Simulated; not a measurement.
# Neighbours in YSe, shell by shell

YSe, cubic, space group Fm3̄m (No. 225), with a = 5.759 Å. Cell and atoms were relaxed with r²SCAN.

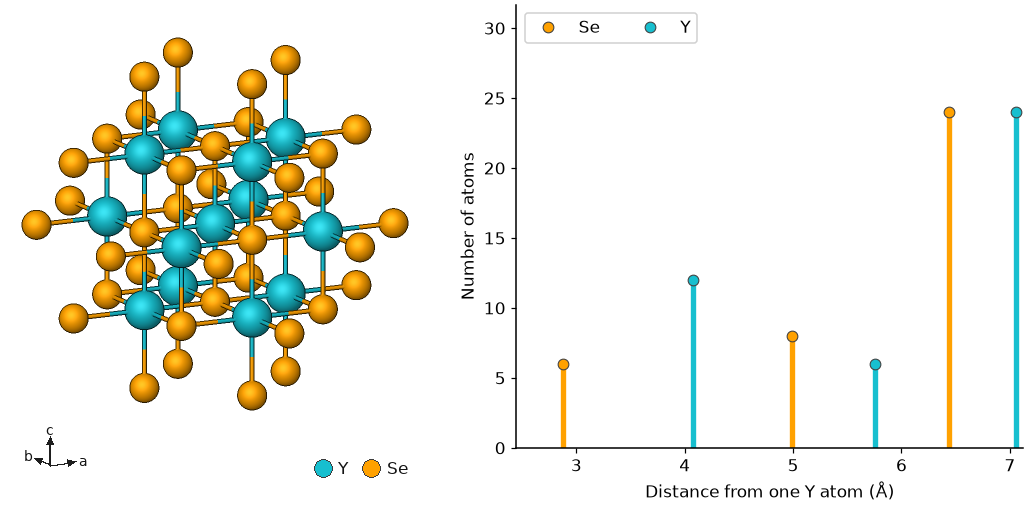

Counting outward from one Y, the atoms come in shells: 6 Se at 2.88 Å, 12 Y at 4.07 Å, 8 Se at 4.99 Å and 6 Y at 5.76 Å. These are the distances at which a pair distribution function of the crystal peaks. The nearest other Y atoms lie 4.07 Å away, 1.41 times as far as the first shell.

| distance (Å) | element | atoms |
| --- | --- | --- |
| 2.879 | Se | 6 |
| 4.072 | Y | 12 |
| 4.987 | Se | 8 |
| 5.759 | Y | 6 |
| 6.438 | Se | 24 |
| 7.053 | Y | 24 |

The structure is taken as given: this run doesn't tell whether it is the form that the compound takes at room conditions.

The run (cell relaxation, r2SCAN, YSe, 2 atoms, k-mesh 12×12×12, cutoff 500 eV) took 8.2 s on 4 threads of Arm Neoverse V1, shared host.
